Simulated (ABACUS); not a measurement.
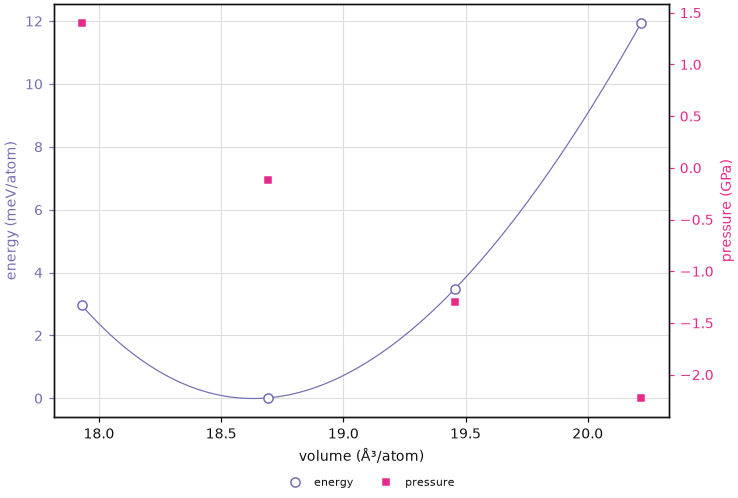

The plot gives the computed energy and pressure against volume for KF, space group Fm-3m (No. 225).

Cell as given: a = 3.779 Å, b = 3.779 Å, c = 3.779 Å, α = 60.00°, β = 60.00°, γ = 60.00°; 2 atoms.

Method: DFT in plane waves or numerical atomic orbitals with pseudopotentials, no spin polarisation; energies at scaled volumes of the given cell, shape and fractions fixed, counted from the fit's minimum, third-order Birch-Murnaghan fit (ABACUS 3.10.1). Level: PBEsol.

k mesh 7×7×7; occupations Fermi–Dirac; smearing width 0.05 eV; potentials PseudoDojo NC SR 0.4.1 PBEsol standard; wave cutoff 1143 eV; density cutoff 4572 eV; program settings basis pw.

Give the fitted equation-of-state parameters.

A third-order Birch–Murnaghan fit gives V0 = 18.63 Å³/atom, B0 = 33.3 GPa and B′ = 5.0.

What does the pressure do across the range?

It falls from 1.40 GPa at volume 17.93 Å³/atom to −2.23 GPa at 20.22 Å³/atom, and changes sign near 18.63 Å³/atom.

The computed values:

| volume (Å³/atom) | energy (meV/atom) | pressure (GPa) |
| --- | --- | --- |
| 17.93 | 2.96 | 1.40 |
| 18.69 | 0.02 | −0.12 |
| 19.46 | 3.47 | −1.30 |
| 20.22 | 11.93 | −2.23 |

Cost: 5 timed runs behind this (PBEsol equation of state; inputs of 2 atoms) needed 6.8 to 28 s of wall time each (median 6.9 s), on 4 MPI ranks of Intel Xeon Platinum 8259CL (Skylake/Cascade Lake). Launch command: `OMP_NUM_THREADS=1 mpirun -np 4 abacus > log`. The hosts were shared, so the times are rough.
